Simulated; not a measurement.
# Single-point calculation of Sn5O12 (charge −4)

Sn5O12 (defect cell, 17 atoms in the cell, total charge −4), computed with DFT PBEsol, scalar-relativistic, plane waves, PAW, no spin polarisation.

The structure derives from a Materials Project entry. It belongs to a series of runs on one base structure; here: half-way along the straight path, unrelaxed. Figures and captions count atoms from 1; the log counts them from 0 in places.

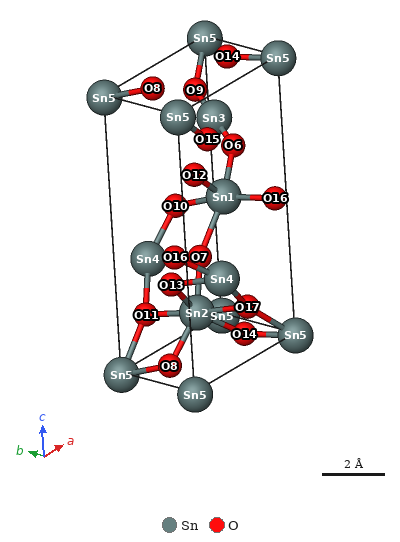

The input geometry (ball-and-stick view of the cell of the calculation, seen slightly off an axis; atoms are numbered from 1 in the order of the input).

### The input
```yaml
crystal:
  lattice:
    - [-4.0115334437, -4.0115334437, 0.0]
    - [-2.0057667219, -2.0057667219, 5.1240738106]
    - [-8.0230668874, 4.0115334437, 0.0]
  atoms:
    - { symbol: Sn, position: [0.7447564483, 0.5, 0.5104871033] }
    - { symbol: Sn, position: [0.4191806873, 0.5, 0.1616386254] }
    - { symbol: Sn, position: [0.8749999843, -0.25, 0.7500000313] }
    - { symbol: Sn, position: [0.3308193203, 0.0, 0.3383613594] }
    - { symbol: Sn, position: [1.0052435597, 0.0, -0.0104871195] }
    - { symbol: O, position: [0.9018879178, 0.5501428497, 0.6578755916] }
    - { symbol: O, position: [0.5398897612, 0.5867259978, 0.3305438832] }
    - { symbol: O, position: [0.1925141755, 0.5945474437, 1.0115805252] }
    - { symbol: O, position: [0.848112312, 0.9498567464, 0.8421244265] }
    - { symbol: O, position: [0.557485628, 0.9054527583, 0.4884195301] }
    - { symbol: O, position: [0.210110229, 0.9132741575, 0.1694560434] }
    - { symbol: O, position: [0.4402364906, 0.4498571503, 0.6578755916] }
    - { symbol: O, position: [0.1295663557, 0.4132740022, 0.3305438832] }
    - { symbol: O, position: [0.7959052993, 0.4054525563, 0.0115805252] }
    - { symbol: O, position: [0.3097632615, 0.0501432536, 0.8421244265] }
    - { symbol: O, position: [0.9540948418, 0.0945472417, 0.4884195301] }
    - { symbol: O, position: [0.6204337277, 0.0867258425, 0.1694560434] }
total_charge: -4
basis:
  ecutwfc: 420
kpoints:
  mp_grid: { grid: [6, 6, 6] }
hamiltonian:
  xc: pbesol
scf:
  occupations: { method: gaussian, width: 0.05 }
output:
  forces: true
  stress: true
  eigenvalues: true
```

Machine: 4 threads of Intel Xeon (Granite Rapids), 12 GiB of memory available, shared host.

Launch command:
```bash
dft run input.yaml --threads 4 --pin off --max-ram 9216MiB --backend cpu --events-out ev --progress --plain --runs-dir out
```

### Output
```
Warning: the atoms were moved onto the symmetric positions of the space group found under crystal.symmetry.tolerance 1.0e-5 (fractional; no operation is sought that the atoms, as they stand in a round, miss by more than twice it, and no atom is moved by as much as it), and the run uses the moved positions. Before a round's move an operation carried an atom to 2.09e-6 Å from where it should land, the largest such distance. Atom 5 (counting from 0) moved farthest, by 1.04e-6 Å; the longest move in fractions of the cell, of whichever atom, is 0.02 of the tolerance, in 1 round. To run the atoms as typed, lower crystal.symmetry.tolerance until the operations that they miss are no longer found, or set crystal.symmetry.detect: false (a key that needs symmetry detection or time reversal refuses this as the deck is read). The positions used, in the order of the run's atom list: position: [0.7447564443, 0.5, 0.5104871114]; position: [0.41918068350000004, 0.5, 0.16163863300000006]; position: [0.875, -0.25, 0.75]; position: [0.3308193165, 0.0, 0.338361367]; position: [1.0052435557000001, 0.0, -0.010487111399999942]; position: [0.9018878029, 0.5501430516500001, 0.65787558255]; position: [0.5398897661000001, 0.58672592015, 0.33054391990000004]; position: [0.19251427375, 0.5945473427, 1.01158049755]; position: [0.8481121971000001, 0.94985694835, 0.84212441745]; position: [0.55748572625, 0.9054526573, 0.48841950245]; position: [0.21011023390000003, 0.91327407985, 0.16945608010000004]; position: [0.44023661455, 0.44985694835, 0.65787558255]; position: [0.129566314, 0.41327407985000003, 0.33054391990000004]; position: [0.79590522875, 0.4054526573, 0.011580497550000055]; position: [0.30976338545000004, 0.05014305165, 0.84212441745]; position: [0.9540947712500001, 0.09454734270000001, 0.48841950245000004]; position: [0.620433686, 0.08672592015000001, 0.16945608010000004];
Engine: dft, x86_64-unknown-linux-gnu
Pseudopotentials: kind: paw
Pseudopotential: Sn, paw, valence charge 14, recommended cutoff 420 eV (normal), Sn.paw
Pseudopotential: O, paw, valence charge 6, recommended cutoff 420 eV (normal), O.paw
Functional definition: PBEsol
  exchange = pbesol_x
  correlation = pbesol_c
Crystal: 17 atoms, lattice volume = 247.376 Å³
Basis set: ecut = 420 eV, 4837 PW (Γ), exchange–correlation on 80×80×120 points (8 copies of the dense FFT grid, shifted against one another)
Bands: 90, of which v1, the nominal top of the filled ones, is band 73 counted from 1 (72 counted from 0)
Symmetry: 2 space group operations
Space group: P-1 (ITA 2), of the structure as read, at distance tolerance 6.3e-5 Å
k-points: 112 of 216
Non-local potential: Sn, projectors of the file, l = 0: 2, l = 1: 2, l = 2: 2, l = 3: 2
Non-local potential: O, projectors of the file, l = 0: 2, l = 1: 2, l = 2: 1
PAW form: soft (Blöchl's): semilocal exchange-correlation on the pseudo side does not see the compensation charge
PAW frozen core: Sn, regenerated for the run's functional, and the local potential with it (the file was generated under x = pbe(κ = 0.804, μ = 0.2195149727645171), c = pbe(β = 0.06672455060314922))
PAW frozen core: O, regenerated for the run's functional, and the local potential with it (the file was generated under x = pbe(κ = 0.804, μ = 0.2195149727645171), c = pbe(β = 0.06672455060314922))
PAW one-centre angular grid: Sn, 590 points (default); XC on 64 Gauss nodes
PAW one-centre angular grid: O, 110 points (default); XC on 64 Gauss nodes
Initial density: superposition of atomic densities (neutral atoms scaled as one to the charged cell's electrons: chi_scale 0, normalization atom), corrected by the library's trained network
Initial wavefunctions: pseudopotential atomic-orbital guess
Functional: x = pbesol(κ = 0.804, μ = 0.12345679012345678), c = pbesol(β = 0.046)
SCF iter   1: F=—  HF=-36435.708047 eV  |F-HF|=—  |Δ(HF+E_count)|=         —  Δρ=7.67e-2  dr2=1.78e1  ethr=1.77e-3  ⟨swp⟩=6.4  Hψ=47868  notcnv=0  defer=269
preconditioner: auto → Resta (q_TF=auto, 2.499 Å⁻¹)  ε∞=3.7  [insulator: Δε(μ)=1.935 eV  Ē_g=17.495 eV  σ=0.050 eV  W_gap=1.00  n_scr=64 (ndim 8)  ℏωp=28.5 eV  f_vac=0.141  D(μ)=0.00/eV (n_scr^D=0)  ε∞_Penn≈3.7]
SCF iter   2: F=—  HF=-36430.044915 eV  |F-HF|=—  |Δ(HF+E_count)|=    5.66e0  Δρ=3.15e-2  dr2=2.73e0  ethr=1.77e-3  ⟨swp⟩=3.4  Hψ=21326  notcnv=0  defer=1184
SCF iter   3: F=—  HF=-36429.060219 eV  |F-HF|=—  |Δ(HF+E_count)|=   9.85e-1  Δρ=1.23e-2  dr2=8.46e-1  ethr=1.77e-3  ⟨swp⟩=2.4  Hψ=16262  notcnv=0  defer=623
automatic band count: iteration 3 solves 85 bands in place of 90: the levels show a gap, and the empty bands left out lie too high to hold charge; the band table lists the bands solved (type scf.n_extra_bands for more)
SCF iter   4: F=—  HF=-36428.786672 eV  |F-HF|=—  |Δ(HF+E_count)|=   2.74e-1  Δρ=6.07e-3  dr2=9.57e-2  ethr=5.80e-4  ⟨swp⟩=3.6  Hψ=15938  notcnv=0  defer=623
SCF iter   5: F=—  HF=-36428.764746 eV  |F-HF|=—  |Δ(HF+E_count)|=   2.19e-2  Δρ=2.63e-3  dr2=1.63e-2  ethr=6.55e-5  ⟨swp⟩=2.2  Hψ=15939  notcnv=0  defer=617
SCF iter   6: F=—  HF=-36428.765038 eV  |F-HF|=—  |Δ(HF+E_count)|=   2.93e-4  Δρ=1.13e-3  dr2=3.31e-3  ethr=1.12e-5  ⟨swp⟩=2.0  Hψ=13193  notcnv=0  defer=617
SCF iter   7: F=—  HF=-36428.766212 eV  |F-HF|=—  |Δ(HF+E_count)|=   1.17e-3  Δρ=7.25e-4  dr2=1.29e-3  ethr=2.27e-6  ⟨swp⟩=2.0  Hψ=13404  notcnv=0  defer=617
SCF iter   8: F=—  HF=-36428.766322 eV  |F-HF|=—  |Δ(HF+E_count)|=   1.10e-4  Δρ=1.55e-4  dr2=5.08e-5  ethr=8.84e-7  ⟨swp⟩=2.0  Hψ=13404  notcnv=0  defer=617
SCF iter   9: F=—  HF=-36428.766521 eV  |F-HF|=—  |Δ(HF+E_count)|=   2.00e-4  Δρ=9.80e-5  dr2=2.03e-5  ethr=3.48e-8  ⟨swp⟩=3.2  Hψ=16996  notcnv=0  defer=617
SCF iter  10: F=—  HF=-36428.766523 eV  |F-HF|=—  |Δ(HF+E_count)|=   1.76e-6  Δρ=4.76e-5  dr2=4.71e-6  ethr=1.39e-8  ⟨swp⟩=2.1  Hψ=14150  notcnv=0  defer=617
SCF iter  11: F=—  HF=-36428.766524 eV  |F-HF|=—  |Δ(HF+E_count)|=   1.22e-6  Δρ=1.10e-5  dr2=3.31e-7  ethr=3.23e-9  ⟨swp⟩=2.0  Hψ=12606  notcnv=0  defer=617
SCF iter  12: F=—  HF=-36428.766525 eV  |F-HF|=—  |Δ(HF+E_count)|=   3.22e-7  Δρ=7.30e-6  dr2=1.25e-7  ethr=6.85e-11  ⟨swp⟩=16.8  Hψ=50835  notcnv=0
SCF iter  13: F=-36428.766525 eV  HF=-36428.766525 eV  |F-HF|=1.43e-9  |Δ(HF+E_count)|=   1.62e-8  Δρ=2.88e-6  dr2=1.90e-8  ethr=6.85e-11  ⟨swp⟩=5.0  Hψ=37288  notcnv=0
SCF 1 converged in 13 iterations: F = -36428.766525 eV  dr2 = 1.90e-8
  greatest PAW one-centre occupation: 1.000 electrons in one spin orbital (limit 2), on the Sn atom at site 2 (counted from 0), in its partial waves of l = 2
```

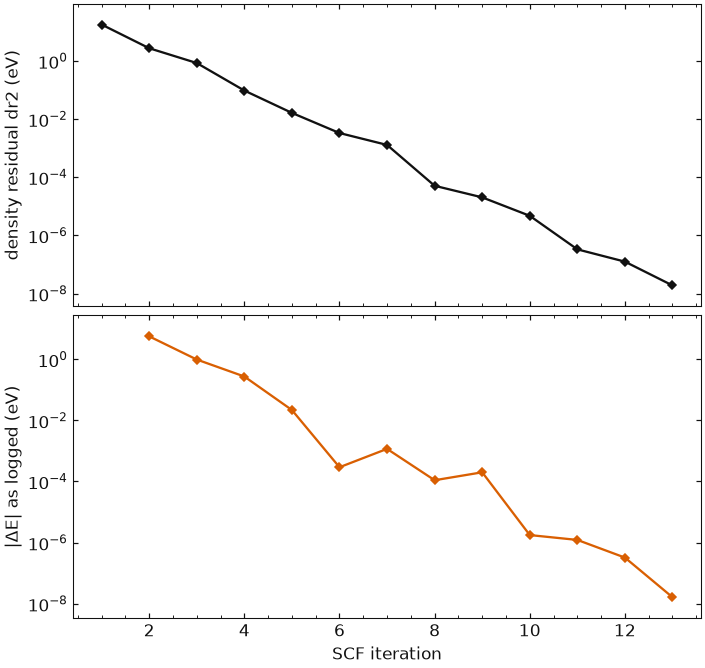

Convergence of the self-consistent field: density residual dr2 and size of the energy change against the SCF iteration. The residual falls at every step.

```
SCF converged after 13 iterations
Free energy (F): -36428.766525 eV
Harris-Foulkes:  -36428.766525 eV  (|F-HF|=1.43e-9)
Internal energy: -36428.766525 eV  (E = F + TS)
E sigma→0 (E₀):  -36428.766525 eV
Fermi energy:    7.347314 eV
--- Per-component energies (eV) ---
  E_band       = -782.978478
  E_kinetic    = 3113.437751
  E_local      = -10958.822659  (includes V_loc(G=0)·N_el)
  E_nonlocal   = 459.982232
  E_hartree    = 5264.708300
  E_xc         = -2795.595954
  E_vxc        = -1641.757647  (∫ρ·V_xc dr)
  E_paw        = -22211.329062  (= ΣΔE_a)
  E_vpaw       = -2285.265802  (= ΣTr[D̂ρ^β])
  E_aug_tail   = 0.029837  (compensation charges beyond the density's cutoff)
  E_ewald      = -9303.024624
  E_core_change = 1.847654  (= ΣΔE_core)
  E_smearing   = -0.000000  (= −TS)
  E_closure    = 0.000000  (closes the sum)
  E_deformation_potential = -54.849991  (in the stress; not in F)
  Σ components = -36428.766525   (vs F -36428.766525, Δ=0.00e0)
--- Forces (eV/Å), atoms counted from 1 ---
  atom   1  Sn     3.70043923     0.91996525    -0.24490460
  atom   2  Sn     0.10945558     0.10522613     0.42127935
  atom   3  Sn     0.00000000     0.00000000     0.00000000
  atom   4  Sn    -0.10945558    -0.10522613    -0.42127935
  atom   5  Sn    -3.70043923    -0.91996525     0.24490460
  atom   6  O     23.64988209    -1.97349715   -25.07105947
  atom   7  O      0.56593975    -0.10704580    -0.16112780
  atom   8  O      0.42462934     0.15918248     0.60099794
  atom   9  O    -23.64988209     1.97349715    25.07105947
  atom  10  O     -0.42462934    -0.15918248    -0.60099794
  atom  11  O     -0.56593975     0.10704580     0.16112780
  atom  12  O      0.05430239     0.73468381     1.32022469
  atom  13  O     -0.33586461     0.39263956     0.15259888
  atom  14  O      0.75068684    -0.53201342     0.41868969
  atom  15  O     -0.05430239    -0.73468381    -1.32022469
  atom  16  O     -0.75068684     0.53201342    -0.41868969
  atom  17  O      0.33586461    -0.39263956    -0.15259888
  max |Σ_I F_I| component: 2.28e-15 eV/Å
--- Stress (GPa, compression-positive) ---
       39.709065      -3.811244     -39.292643
       -3.811244      -5.050828       0.162717
      -39.292642       0.162717      24.308041
  P = ⅓ Tr σ = 19.6554 GPa (196.554 kbar)
--- Band table (eV; the first three rows and the last of 112) ---
  k-point 0: bands = ["-22.5019", "-17.0310", "-16.9297", "-16.1054", "-16.0897", "-15.6419", "-15.1011", "-15.0823", "-14.9122", "-14.8970", "-14.7617", "-14.6401", "-14.5420", "-14.5222", "-14.4989", "-14.3964", "-14.3693", "-14.3200", "-14.3056", "-14.2895", "-14.2729", "-14.2295", "-14.2182", "-14.1368", "-14.1321", "-13.6900", "-12.7281", "-11.1928", "-11.1568", "-10.9285", "-10.8551", "-9.8931", "-9.7837", "-9.5248", "-9.3334", "-8.3043", "-8.2884", "-2.7533", "-1.9640", "-1.3936", "-1.1454", "0.0654", "0.2830", "0.9645", "1.0238", "1.4709", "1.4978", "1.5466", "1.8618", "2.3260", "2.9974", "3.2037", "3.2846", "3.3631", "3.5824", "3.8983", "3.9917", "4.3074", "4.3804", "4.5672", "4.6950", "4.8102", "4.8641", "5.1423", "5.2410", "5.3475", "5.5962", "5.7755", "5.8392", "6.2818", "6.5455", "6.6897", "6.6991", "7.8634", "10.5961", "10.8905", "11.2430", "11.7649", "12.1137", "12.8342", "13.6340", "13.9875", "14.3686", "14.5926", "14.7020"]
  k-point 1: bands = ["-22.5019", "-17.0310", "-16.9297", "-16.1054", "-16.0897", "-15.6426", "-15.1053", "-15.0684", "-14.9281", "-14.8856", "-14.7745", "-14.6396", "-14.5430", "-14.5236", "-14.4851", "-14.3974", "-14.3688", "-14.3202", "-14.3055", "-14.2908", "-14.2721", "-14.2289", "-14.2185", "-14.1368", "-14.1321", "-13.6989", "-12.7026", "-11.4129", "-10.9944", "-10.8688", "-10.8461", "-9.9151", "-9.7719", "-9.5586", "-9.3191", "-8.3105", "-8.2835", "-2.7258", "-2.0716", "-1.3959", "-1.0044", "0.0499", "0.2743", "0.8271", "1.0685", "1.3470", "1.4983", "1.7506", "1.9363", "2.2605", "2.9992", "3.1612", "3.2587", "3.3870", "3.6103", "3.8730", "4.0026", "4.3022", "4.3872", "4.5543", "4.6740", "4.8362", "4.8675", "5.0822", "5.3206", "5.3479", "5.5793", "5.7682", "5.8250", "6.2823", "6.5133", "6.6790", "6.6859", "8.0451", "10.3055", "10.9041", "11.3421", "11.7122", "12.2009", "12.9302", "13.6867", "13.8393", "14.4860", "14.5373", "14.7103"]
  k-point 2: bands = ["-22.5019", "-17.0310", "-16.9297", "-16.1054", "-16.0897", "-15.6441", "-15.1088", "-15.0395", "-14.9557", "-14.8712", "-14.8000", "-14.6385", "-14.5442", "-14.5247", "-14.4612", "-14.3999", "-14.3676", "-14.3209", "-14.3050", "-14.2935", "-14.2708", "-14.2274", "-14.2192", "-14.1370", "-14.1321", "-13.7162", "-12.6473", "-11.6000", "-10.9643", "-10.8663", "-10.6615", "-9.9690", "-9.7460", "-9.6238", "-9.2983", "-8.3188", "-8.2781", "-2.6394", "-2.2863", "-1.3566", "-0.7837", "0.0186", "0.2578", "0.5983", "1.1368", "1.2665", "1.5782", "1.8348", "2.1044", "2.1645", "2.9885", "3.0952", "3.2456", "3.3798", "3.6495", "3.8286", "4.0204", "4.2970", "4.3994", "4.5139", "4.6995", "4.8498", "4.8899", "5.0356", "5.2413", "5.4467", "5.5975", "5.7456", "5.7836", "6.2843", "6.4627", "6.6671", "6.6797", "8.4455", "9.8060", "10.9457", "11.3723", "11.5607", "12.5237", "13.0149", "13.6764", "13.8224", "14.3548", "14.5835", "14.6803"]
  k-point 111: bands = ["-22.5011", "-17.0305", "-16.9293", "-16.1055", "-16.0895", "-15.6445", "-15.1678", "-15.1234", "-14.9114", "-14.7844", "-14.7622", "-14.6547", "-14.5802", "-14.4940", "-14.4873", "-14.3744", "-14.3616", "-14.3202", "-14.3129", "-14.2984", "-14.2834", "-14.2262", "-14.2184", "-14.1433", "-14.1271", "-13.7501", "-11.9410", "-11.9180", "-11.2891", "-10.8641", "-10.6966", "-10.2457", "-9.6757", "-9.5552", "-9.2018", "-8.4888", "-8.3464", "-2.2423", "-2.0120", "-1.0697", "-0.3650", "0.0253", "0.2443", "0.3210", "0.7380", "1.4739", "1.4873", "1.9001", "2.0433", "2.2835", "2.8255", "2.9516", "3.0556", "3.5081", "3.7628", "3.8033", "3.9623", "4.3073", "4.3911", "4.4005", "4.5594", "4.7912", "4.8411", "4.9865", "5.0962", "5.2411", "5.4705", "5.5268", "5.6271", "6.2777", "6.4641", "6.5436", "6.7090", "9.9281", "10.5691", "11.2419", "11.3104", "11.7228", "11.8681", "11.8902", "13.5628", "13.5816", "14.1669", "14.4072", "14.4231"]
```

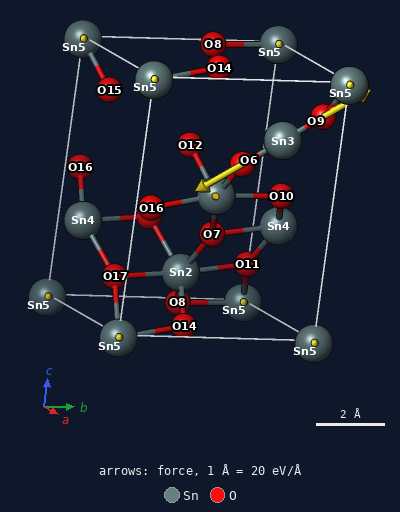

Forces on the atoms as yellow arrows (ball-and-stick view of the cell of the calculation, seen slightly off an axis; atoms are numbered from 1 in the order of the input); the smallest are left out. The largest act on O6, O9 (34.52 eV/Å). The geometry is not a stationary point of this energy.

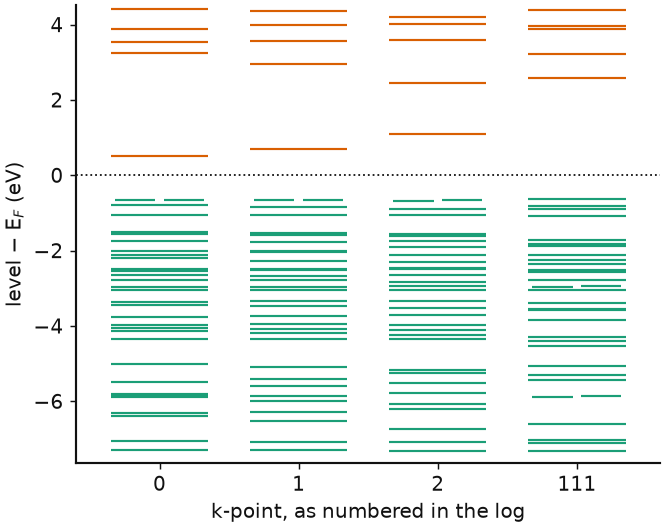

Kohn–Sham levels near the Fermi level (dotted) at the few k-points that the log prints; levels within 0.02 eV of each other stand side by side. Among these points the highest filled and lowest empty levels are 1.15 eV apart; the gap on the full mesh, 1.03 eV, has an edge at a point that isn't printed.

### Results in brief

| quantity | value |
| --- | --- |
| outcome | converged |
| electrons treated | 146 |
| free energy | −36428.7665 eV |
| Fermi energy | 7.347 eV |
| gap on the k-point mesh | 1.03 eV |
| pressure | 19.66 GPa |
| largest force (length of the vector) | 34.522 eV/Å |
| wall time | 30 s (CPU time 2 min) |
| peak memory | 2 GiB |

### Notes

Warnings of the run: the structure was made exactly symmetric.
